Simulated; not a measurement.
# Lattice vibrations of BaS along high-symmetry lines

BaS in the cubic space group Fm3̄m, a = 6.272 Å. Frequencies computed with LDA by linear response on a 4 × 4 × 4 mesh of wavevectors (a plane-wave cutoff of 420 eV and 8 × 8 × 8 k-points), at the computed lattice constants. Acoustic and optical branches have colours of their own. The density of states beside it is slightly smoothed.

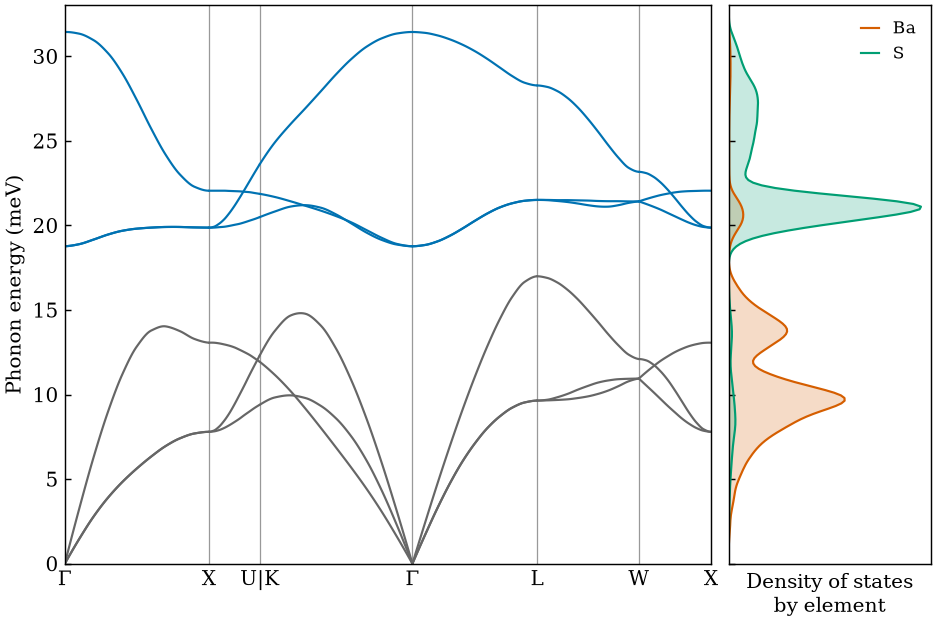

The primitive cell holds two atoms, which makes six branches: three acoustic ones and three optical ones. A gap from 17.0 to 18.8 meV parts the acoustic from the optical branches on these lines. Along Γ–X, for example, the two lowest branches coincide: they are the transverse acoustic pair, which reaches 7.8 meV at X. The zero-point energy comes to 24.8 meV per atom. Close to Γ the long-range electric field of the longitudinal optical vibrations matters: towards X the highest mode starts at 31.4 meV, while without that field no zone-centre mode would lie above 18.8 meV.

Cost of the run (DFPT phonons, LDA, BaS, 2 atoms, k-mesh 8×8×8, cutoff 420 eV, q-mesh 4×4×4): 62 s of wall time on 4 threads of Intel Xeon Platinum 8488C (Sapphire Rapids), shared host.
